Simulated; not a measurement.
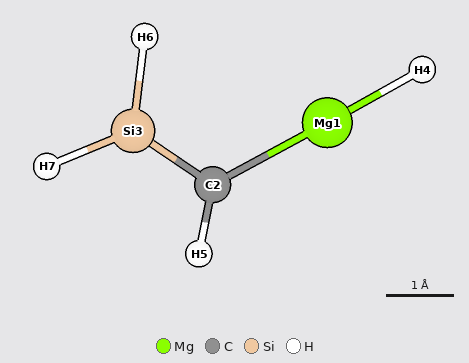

**Figure 1.** The input geometry (ball-and-stick view, seen at a tilt; atoms are numbered from 1 in the order of the input). Sticks mark near contacts. Bond lengths as drawn: C–H 1.09 Å, C–Mg 2.04 Å, C–Si 1.70 Å, H–Mg 1.70 Å and H–Si 1.49 Å.

**Single-point calculation of CH₄MgSi**

System: CH₄MgSi.
Method: RKS r2SCAN-D4/def2-TZVPP.

The geometry comes from this level: PBE0-D4/def2-TZVP.

### Input file
```yaml
crystal:
  periodic: [false, false, false]
  atoms:
    - {symbol: Mg, position_ang: [-1.648511, -0.167575, -0.984932]}
    - {symbol: C, position_ang: [0.189370, -0.678494, -0.250780]}
    - {symbol: Si, position_ang: [1.061927, 0.365508, 0.768948]}
    - {symbol: H, position_ang: [-3.178054, 0.281739, -1.583549]}
    - {symbol: H, position_ang: [0.667354, -1.629864, -0.487011]}
    - {symbol: H, position_ang: [0.508802, 1.688257, 1.157738]}
    - {symbol: H, position_ang: [2.399112, 0.140427, 1.379586]}
basis:
  gaussian: {orbitals: def2-TZVPP}
hamiltonian: {xc: r2scan, dispersion: d4}
```

Run on 2 threads of Intel Xeon, 11 GiB of memory available, shared host.

Launched with:
```bash
dft run in.yaml --threads 2 --pin off --events-out ev --progress --plain --max-ram 4352MiB
```

### The program's output
```
Functional definition: r2SCAN
  name "r2SCAN"
  cite "Furness, Kaplan, Ning, Perdew & Sun, J. Phys. Chem. Lett. 11, 8208 (2020) doi:10.1021/acs.jpclett.0c02405"
  cite "Furness, Kaplan, Ning, Perdew & Sun, J. Phys. Chem. Lett. 11, 9248 (2020) doi:10.1021/acs.jpclett.0c03077"
  parent r2scan
  parameter k0 = 0.174
  parameter k1 = 0.065
  parameter a1 = 4.9479
  exchange = r2scan_x(k0 = k0, k1 = k1, a1 = a1)
  correlation = r2scan_c
992 factors; their error is unknown
mean field evaluation 1: about -14406.7974 eV, gradient 7.3e1 eV
mean field evaluation 2: about -14356.5557 eV, gradient 1.2e2 eV
mean field evaluation 4: about -14420.2315 eV, gradient 1.0e1 eV
mean field evaluation 8: about -14420.6035 eV, gradient 1.7e-1 eV
mean field evaluation 16: about -14420.5790 eV, gradient 1.8e-4 eV
mean field -14420.57901316 eV, -529.9465041140 hartree, gradient 3.8e-5 eV, S^2 0.000000; 0 other end points of the search recorded, 0 dependent functions left out
reference -14420.57902942 eV, -529.9465047118 hartree; 18, 18 occupied and 143, 143 virtual orbitals, 992 factors
Total energy: -14420.61125816 eV, -529.9476890962 hartree
```

### Summary

| quantity | value |
| --- | --- |
| outcome | converged |
| total energy | −14420.6113 eV |
| mean-field energy | −14420.5790 eV |
| dispersion energy | −0.0322 eV |
| SCF solution under orbital rotations | stable |
| wall time | 1.6 s (CPU time 3 s) |
| peak memory | 0.21 GiB |
